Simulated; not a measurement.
**CH8BGeInSe: single points with varied inputs**

Aim: run CH8BGeInSe under a spread of inputs, and see what each costs and gives.

Computed with an electronic-structure code, Gaussian basis. Level: the settings change from run to run.

**1. The molecule**

An earlier PBE0-D4 in a triple-zeta def2 set relaxation fixed the geometry. In takes a core potential in def2 sets; no spin-orbit term is included.

SMILES `C[Se][GeH2][BH][InH2]`, 13 atoms, charge 0, spin multiplicity 1.

Atoms are counted from 1 here; the program's logs count them from 0.

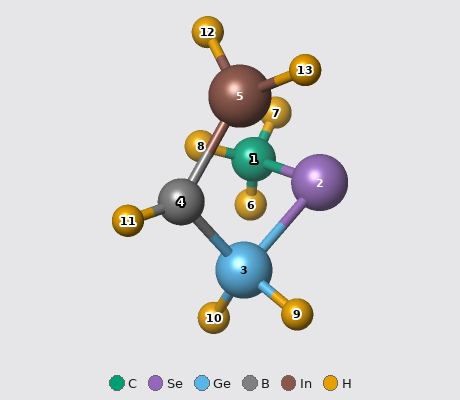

The geometry (carbon teal, selenium purple, germanium blue, boron grey, indium brown, hydrogen amber); atoms are numbered from 1 in the order of the file.

**2. B3LYP/def2-TZVPP**

Options: multiplicity 3, density fitting with def2-universal-jkfit, D4 dispersion.

File in.yaml:

```yaml
crystal:
  periodic: [false, false, false]
  atoms:
    - {symbol: C, position_ang: [-1.500964, 0.412139, 1.368501]}
    - {symbol: Se, position_ang: [0.200240, 1.275199, 0.935552]}
    - {symbol: Ge, position_ang: [0.050083, 1.007531, -1.461266]}
    - {symbol: B, position_ang: [0.779022, -0.914630, -1.625661]}
    - {symbol: In, position_ang: [1.609383, -1.293202, 0.445800]}
    - {symbol: H, position_ang: [-2.320436, 1.055096, 1.054471]}
    - {symbol: H, position_ang: [-1.519503, 0.282380, 2.448872]}
    - {symbol: H, position_ang: [-1.568769, -0.563738, 0.890766]}
    - {symbol: H, position_ang: [1.017696, 2.079670, -2.000888]}
    - {symbol: H, position_ang: [-1.392611, 1.401939, -1.840601]}
    - {symbol: H, position_ang: [0.700726, -1.557926, -2.629525]}
    - {symbol: H, position_ang: [0.692081, -2.241289, 1.571750]}
    - {symbol: H, position_ang: [3.253062, -0.943179, 0.842229]}
basis:
  gaussian: {orbitals: def2-TZVPP, fitting: {mean_field: def2-universal-jkfit}}
magnetization: {spin_polarized: true, initial_magnetization: 2}
hamiltonian: {xc: {name: B3LYP}, dispersion: d4}
output: {forces: true}
```

Started as:

```sh
dft run in.yaml --threads 2 --pin off --events-out ev --progress --plain --max-ram 32768MiB --backend cuda --devices 0, --max-vram 18GiB
```

The program printed, cut to the lines that bear on the results:

```text
Functional definition: B3LYP
  name "B3LYP"
  cite "Stephens, Devlin, Chabalowski & Frisch, J. Phys. Chem. 98, 11623 (1994) doi:10.1021/j100096a001"
  cite "Becke, Phys. Rev. A 38, 3098 (1988) doi:10.1103/PhysRevA.38.3098"
  cite "Lee, Yang & Parr, Phys. Rev. B 37, 785 (1988) doi:10.1103/PhysRevB.37.785"
  cite "Vosko, Wilk & Nusair, Can. J. Phys. 58, 1200 (1980) doi:10.1139/p80-159"
[...]
1044 factors; integrals over basis functions are off by at most 1.1e0 eV
[...]
mean field -128887.76948855 eV, -4736.5381654365 hartree, gradient 5.2e-5 eV, S^2 2.008014; 2 other end points of the search recorded, 0 dependent functions left out
[...]
reference -128887.76983906 eV, -4736.5381783172 hartree; 54, 52 occupied and 266, 268 virtual orbitals, 1044 factors
Total energy: -128888.42203393 eV, -4736.5621460369 hartree
Atom 0 at    -1.500964     0.412139     1.368501 Å, force    -0.291868    -0.203104     0.154861 eV/Å
Atom 1 at     0.200240     1.275199     0.935552 Å, force     0.318662     0.219515     0.361138 eV/Å
Atom 2 at     0.050083     1.007531    -1.461266 Å, force     0.647612    -0.458226     0.330833 eV/Å
Atom 3 at     0.779022    -0.914630    -1.625661 Å, force    -0.933385     0.394252    -1.829136 eV/Å
Atom 4 at     1.609383    -1.293202     0.445800 Å, force     0.102345     0.427275     1.151572 eV/Å
Atom 5 at    -2.320436     1.055096     1.054471 Å, force     0.055355    -0.052432     0.023277 eV/Å
Atom 6 at    -1.519503     0.282380     2.448872 Å, force    -0.031256     0.027533    -0.063427 eV/Å
Atom 7 at    -1.568769    -0.563738     0.890766 Å, force    -0.011378     0.099171    -0.017388 eV/Å
Atom 8 at     1.017696     2.079670    -2.000888 Å, force    -0.023119     0.145172    -0.025154 eV/Å
Atom 9 at    -1.392611     1.401939    -1.840601 Å, force    -0.073319    -0.157899    -0.067690 eV/Å
Atom 10 at     0.700726    -1.557926    -2.629525 Å, force     0.286290    -0.328304     0.428132 eV/Å
Atom 11 at     0.692081    -2.241289     1.571750 Å, force    -0.239448    -0.178893    -0.169125 eV/Å
Atom 12 at     3.253062    -0.943179     0.842229 Å, force     0.193509     0.065940    -0.277894 eV/Å
Dipole moment:    -0.316832     0.086197     0.158800 e Å
```

Wall time 8.5 s (1 × H100 (card shared with other runs) with 2 threads of AMD EPYC 7R13, shared host); peak host memory 0.88 GiB.

Largest force 2.091 eV/Å, dipole 1.75 D, ⟨S²⟩ 2.008.

**3. BHLYP/def2-SVP**

This run has multiplicity 3, a grid of angular degree 11, D3(BJ) dispersion.

in.yaml, as its differences from that of step 2:

```diff
@@ -17,5 +17,5 @@
 basis:
-  gaussian: {orbitals: def2-TZVPP, fitting: {mean_field: def2-universal-jkfit}}
+  gaussian: {orbitals: def2-SVP, final_grid: {core_spheres: 5, valence_spheres: 4, degree: 11}}
 magnetization: {spin_polarized: true, initial_magnetization: 2}
-hamiltonian: {xc: {name: B3LYP}, dispersion: d4}
+hamiltonian: {xc: {name: BHLYP}, dispersion: d3bj}
 output: {forces: true}
```

Started as:

```sh
dft run in.yaml --threads 2 --pin off --events-out ev --progress --plain --max-ram 32768MiB --backend cpu
```

The program printed, cut to the lines that bear on the results:

```text
Functional definition: BHLYP
  name "BHLYP"
  cite "Becke, J. Chem. Phys. 98, 1372 (1993) doi:10.1063/1.464304"
  cite "Becke, Phys. Rev. A 38, 3098 (1988) doi:10.1103/PhysRevA.38.3098"
  cite "Lee, Yang & Parr, Phys. Rev. B 37, 785 (1988) doi:10.1103/PhysRevB.37.785"
[...]
1663 factors; integrals over basis functions are off by at most 1.3e-3 eV
[...]
mean field -128861.55592955 eV, -4735.5748349113 hartree, gradient 5.2e-5 eV, S^2 2.010721; 0 other end points of the search recorded, 0 dependent functions left out
[...]
reference -128861.55611926 eV, -4735.5748418829 hartree; 54, 52 occupied and 104, 106 virtual orbitals, 1663 factors
Total energy: -128862.21973851 eV, -4735.5992294404 hartree
Atom 0 at    -1.500964     0.412139     1.368501 Å, force     0.191638    -0.006807     0.045074 eV/Å
[...]
Atom 3 at     0.779022    -0.914630    -1.625661 Å, force    -1.073200     0.618847    -1.878073 eV/Å
Atom 4 at     1.609383    -1.293202     0.445800 Å, force     0.180016     0.348625     1.445612 eV/Å
Atom 5 at    -2.320436     1.055096     1.054471 Å, force    -0.145766    -0.023372     0.029691 eV/Å
Atom 6 at    -1.519503     0.282380     2.448872 Å, force     0.021848     0.022421    -0.009283 eV/Å
Atom 7 at    -1.568769    -0.563738     0.890766 Å, force    -0.051851     0.051813    -0.064072 eV/Å
Atom 8 at     1.017696     2.079670    -2.000888 Å, force    -0.118908     0.036383     0.028082 eV/Å
Atom 9 at    -1.392611     1.401939    -1.840601 Å, force     0.093086    -0.211662    -0.039607 eV/Å
Atom 10 at     0.700726    -1.557926    -2.629525 Å, force     0.305844    -0.447040     0.277050 eV/Å
Atom 11 at     0.692081    -2.241289     1.571750 Å, force    -0.217035    -0.127412    -0.243224 eV/Å
Atom 12 at     3.253062    -0.943179     0.842229 Å, force     0.124327     0.083064    -0.327247 eV/Å
Dipole moment:    -0.326347     0.072108     0.139454 e Å
```

Wall time 9.5 s (2 threads of AMD EPYC 7R13, shared host); peak memory 0.79 GiB.

Largest force 2.250 eV/Å, dipole 1.74 D, ⟨S²⟩ 2.011.

**4. B2GP-PLYP/def2-SVPD**

Set apart from the defaults: charge +1, multiplicity 2, atoms shaken by 0.03 Å, relativity set to scalar, high accuracy.

File in.yaml:

```yaml
crystal:
  periodic: [false, false, false]
  atoms:
    - {symbol: C, position_ang: [-1.527194, 0.382876, 1.389032]}
    - {symbol: Se, position_ang: [0.218765, 1.263738, 0.918151]}
    - {symbol: Ge, position_ang: [0.025955, 1.013650, -1.447782]}
    - {symbol: B, position_ang: [0.790236, -0.894813, -1.617624]}
    - {symbol: In, position_ang: [1.559245, -1.300389, 0.391810]}
    - {symbol: H, position_ang: [-2.326699, 1.012102, 1.061714]}
    - {symbol: H, position_ang: [-1.492931, 0.265047, 2.430623]}
    - {symbol: H, position_ang: [-1.575493, -0.595581, 0.875222]}
    - {symbol: H, position_ang: [1.002273, 2.053099, -1.956578]}
    - {symbol: H, position_ang: [-1.374244, 1.360861, -1.798644]}
    - {symbol: H, position_ang: [0.699168, -1.522316, -2.617231]}
    - {symbol: H, position_ang: [0.712818, -2.208061, 1.519678]}
    - {symbol: H, position_ang: [3.262098, -0.934704, 0.804951]}
basis:
  gaussian: {orbitals: def2-SVPD}
total_charge: 1
magnetization: {spin_polarized: true, initial_magnetization: 1}
hamiltonian: {xc: {name: B2GP-PLYP}, pseudopotentials: {relativity: scalar}}
accuracy: high
output: {forces: true}
```

Launched as before.

The program printed, cut to the lines that bear on the results:

```text
Functional definition: B2GP-PLYP
  name "B2GP-PLYP"
  cite "Karton, Tarnopolsky, Lamère, Schatz & Martin, J. Phys. Chem. A 112, 12868 (2008) doi:10.1021/jp801805p"
  cite "Becke, Phys. Rev. A 38, 3098 (1988) doi:10.1103/PhysRevA.38.3098"
  cite "Lee, Yang & Parr, Phys. Rev. B 37, 785 (1988) doi:10.1103/PhysRevB.37.785"
[...]
4416 factors; integrals over basis functions are off by at most 4.8e-9 eV
[...]
mean field -129873.03639870 eV, -4772.7460565463 hartree, gradient 5.8e-8 eV, S^2 0.769206; 4 other end points of the search recorded, 0 dependent functions left out
24 core orbitals not correlated: weight in the atoms' cores, before any rotation towards them, 1.000 or more for the frozen orbitals, at most 0.000 for the correlated occupied ones
reference -129873.03642590 eV, -4772.7460575461 hartree; 29, 28 occupied and 162, 163 virtual orbitals, 4416 factors
[...]
Atom 3 at     0.790236    -0.894813    -1.617624 Å, force    -0.816241     0.086213    -2.771447 eV/Å
Atom 4 at     1.559245    -1.300389     0.391810 Å, force     1.483717     0.610110     2.575029 eV/Å
Atom 5 at    -2.326699     1.012102     1.061714 Å, force    -0.638473     0.582010    -0.129864 eV/Å
Atom 6 at    -1.492931     0.265047     2.430623 Å, force    -0.096349    -0.223590     1.689935 eV/Å
Atom 7 at    -1.575493    -0.595581     0.875222 Å, force    -0.087680     0.319027     0.346596 eV/Å
Atom 8 at     1.002273     2.053099    -1.956578 Å, force     0.273565    -0.189500    -0.230626 eV/Å
Atom 9 at    -1.374244     1.360861    -1.798644 Å, force    -0.667446    -0.345202    -0.337801 eV/Å
Atom 10 at     0.699168    -1.522316    -2.617231 Å, force     0.268173    -0.550095     0.014007 eV/Å
Atom 11 at     0.712818    -2.208061     1.519678 Å, force    -0.681390    -0.455083    -0.047569 eV/Å
Atom 12 at     3.262098    -0.934704     0.804951 Å, force    -0.446136     0.028330    -0.763786 eV/Å
Dipole moment:    -0.271161    -0.304373    -0.616726 e Å
```

Run time: 4.8 min. Hardware: 2 threads of AMD EPYC 7R13, shared host; peak memory 2.9 GiB.

Largest force 3.034 eV/Å, ⟨S²⟩ 0.769.

**5. B3LYP/def2-TZVPD**

Options: a point charge of -1.00 e beside it, D3(BJ) with three-body dispersion.

File in.yaml:

```yaml
crystal:
  periodic: [false, false, false]
  atoms:
    - {symbol: C, position_ang: [-1.500964, 0.412139, 1.368501]}
    - {symbol: Se, position_ang: [0.200240, 1.275199, 0.935552]}
    - {symbol: Ge, position_ang: [0.050083, 1.007531, -1.461266]}
    - {symbol: B, position_ang: [0.779022, -0.914630, -1.625661]}
    - {symbol: In, position_ang: [1.609383, -1.293202, 0.445800]}
    - {symbol: H, position_ang: [-2.320436, 1.055096, 1.054471]}
    - {symbol: H, position_ang: [-1.519503, 0.282380, 2.448872]}
    - {symbol: H, position_ang: [-1.568769, -0.563738, 0.890766]}
    - {symbol: H, position_ang: [1.017696, 2.079670, -2.000888]}
    - {symbol: H, position_ang: [-1.392611, 1.401939, -1.840601]}
    - {symbol: H, position_ang: [0.700726, -1.557926, -2.629525]}
    - {symbol: H, position_ang: [0.692081, -2.241289, 1.571750]}
    - {symbol: H, position_ang: [3.253062, -0.943179, 0.842229]}
basis:
  gaussian: {orbitals: def2-TZVPD, point_charges: [{charge: -1.00, position_ang: [6.078, 0.180, -0.573]}]}
hamiltonian: {xc: {name: B3LYP}, dispersion: d3bjatm}
```

Started as:

```sh
dft run in.yaml --threads 2 --pin off --events-out ev --progress --plain --max-ram 32768MiB --backend cuda --devices 0, --max-vram 18GiB
```

The program printed, cut to the lines that bear on the results:

```text
Functional definition: B3LYP
  name "B3LYP"
  cite "Stephens, Devlin, Chabalowski & Frisch, J. Phys. Chem. 98, 11623 (1994) doi:10.1021/j100096a001"
  cite "Becke, Phys. Rev. A 38, 3098 (1988) doi:10.1103/PhysRevA.38.3098"
  cite "Lee, Yang & Parr, Phys. Rev. B 37, 785 (1988) doi:10.1103/PhysRevB.37.785"
  cite "Vosko, Wilk & Nusair, Can. J. Phys. 58, 1200 (1980) doi:10.1139/p80-159"
[...]
2111 factors; their error is unknown
[...]
mean field -128889.53185393 eV, -4736.6029311695 hartree, gradient 4.7e-5 eV, S^2 0.000000; 0 other end points of the search recorded, 0 dependent functions left out
reference -128889.53223835 eV, -4736.6029452967 hartree; 53, 53 occupied and 260, 260 virtual orbitals, 2111 factors
Total energy: -128890.26695798 eV, -4736.6299457449 hartree
```

Run time: 6 s. Hardware: 1 × H100 (card shared with other runs) with 2 threads of AMD EPYC 7R13, shared host; peak host memory 0.88 GiB.

(Part 1 of 2 ends here.)
